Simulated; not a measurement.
# Te2Mo: lattice thermal conductivity, RTA xx against temperature, fitted and tested on a withheld row

System: Te2Mo, 4 Te and 2 Mo in the cell, space group P6_3/mmc. Cell as run: a = 3.557, b = 3.557, c = 15.342 Å, angles 90.0, 90.0, 120.0°, 6 atoms. From the study “Te2Mo (P6_3/mmc): lattice thermal conductivity”.

Method: DFT PBE, scalar-relativistic, plane waves, PAW. Settings shared by all rows: cutoff 420 eV, 8×8×2 k-mesh, fixed occupations, third order supercell 4×4×1, pair cutoff 5.222 Å, distances inside cutoff 4, atoms in the supercell 96, q-mesh of the transport sums 17×17×3, isotopes natural, dipole term asked on, 4×4×1 supercell. The program's warnings: phonon interpolation lacks quadrupole term and rigid motions undeclared. The conductivities include the coherence part between close branches; the shares for grains, isotopes, branches and paths are of the relaxation-time populations alone. Cubic couplings among atoms farther apart than the pair cutoff are dropped, and neither the cutoff nor the q-mesh was shown to be converged here. The relaxed cell is 12 % larger than the database cell; in a layered crystal this is what a functional without dispersion does, and it weakens everything across the layers.

The table, with one value held back:

```
temperature (K)  lattice thermal conductivity, RTA xx (W/m/K)
            100                                        100.70
            150                                         64.89
            200                                         48.21
            300                                         32.09
            400                                         24.14
            500                                             ?
            600                                         16.20
            800                                         12.21
```

Choose a law, fit it, and give the withheld lattice thermal conductivity, RTA xx (temperature = 500 K).

**Law.** When phonons scatter mainly on other phonons, their number grows with T and κ falls roughly as 1/T at high temperature, a straight line of ln κ against ln T. Only rows from 300 K up are used. In symbols, ln κ = c0 + c1 ln T, with lattice thermal conductivity, RTA xx in W/m/K.

**Fit.** Least squares on 4 rows: the means are 6.1942 for ln T and 2.98493 for ln κ; the sums about the means are Sxx = 0.563159 and Sxy = -0.554682. So c1 = Sxy/Sxx = -0.98495 and c0 = 2.98493 − c1 × 6.1942 = 9.0859.

```
temperature (K)    ln T    ln κ  computed     fit  computed − fit
            300  5.7038  3.4685     32.09  32.071           0.019
            400  5.9915  3.1839     24.14  24.157          -0.017
            600  6.3969  2.7850     16.20  16.204          -0.004
            800  6.6846  2.5023     12.21  12.206           0.004
```

The exponent is c1 = -0.985, against −1 for the simple law.

**Prediction.** At temperature = 500 K, ln T = 6.2146, the fit gives ln κ = 2.9648, so the law predicts 19.391 W/m/K. The computed value is 19.38 W/m/K, 0.011 below the prediction (0.1 % of it). The row lies between fitted rows, so this is an interpolation.

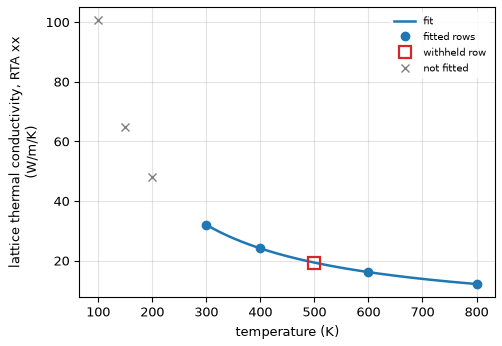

The rows, the fitted law and the withheld row.

Cost of the run (finite-displacement phonons and thermal conductivity, PBE, Te2Mo, 6 atoms in the unit cell, k-mesh 8×8×2, cutoff 420 eV, supercell 4×4×1, third-order supercell 4×4×1, dense mesh 17×17×3): 17 min of wall time on 1 × NVIDIA GB200 with 18 threads of Arm Neoverse V2, shared host.

[Logs are printed without paths, hosts, clocks, repeated set-up lines and the standing remarks that a program may print on its own settings, such as how far it seeks lower states.]

[Hosts, paths, dates, database ids (printed as entryN), source tags and the programs' standing remarks are cut or masked in the printed files.]

[A step with changed settings may run another functional than the one named; its input shows which.]
